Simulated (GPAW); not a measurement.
# AlAs: how losses change with momentum transfer

AlAs in the cubic space group F4̄3m, a = 5.661 Å. GPAW computed the loss function with PBE in the random-phase approximation, with local fields, on 11 × 11 × 11 k-points and with Lorentzian lines of 0.40 eV full width. Each curve belongs to one momentum that the fast electron hands over, and is widened by a Gaussian of 0.8 eV, much as a spectrometer would do.

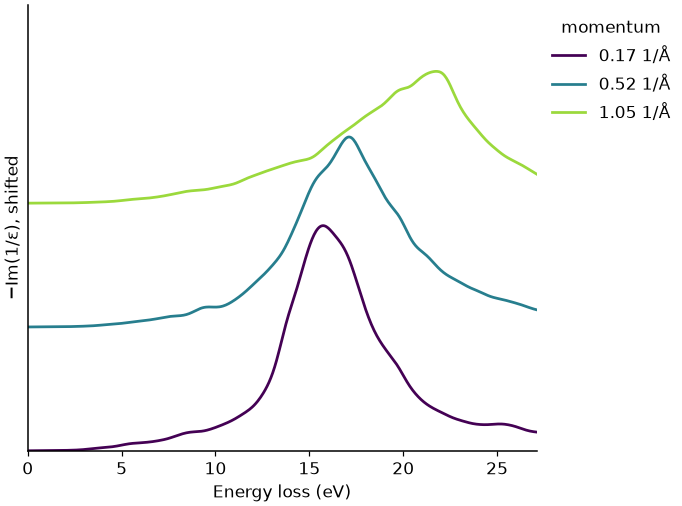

| momentum (1/Å) | highest point (eV) | its height |
| --- | --- | --- |
| 0.17 | 15.8 | 3.01 |
| 0.52 | 17.1 | 2.54 |
| 1.05 | 21.8 | 1.76 |

The highest point moves up with momentum, from 15.8 to 21.8 eV. Such a step can come from weight that passes from one maximum to another, rather than from one excitation that shifts. The momentum points along a body diagonal of the cube.

Small ripples in the curves can come from the mesh.

Measured cost of this study's runs, whether or not they are used above (GPAW, PBE, AlAs, 2 atoms, cutoff 500 eV), all on 1 thread of Arm Neoverse V2, shared host:

| run | k-mesh | local-field cutoff | wall time |
| --- | --- | --- | --- |
| SCF | 7×7×7 | – | 3.8 s |
| states at fixed density | 11×11×11 | – | 38 s |
| loss spectrum | 11×11×11 | 60 eV | 22 s |

Each time is that of one step. Some steps read the files of earlier runs, which need not all be listed here.
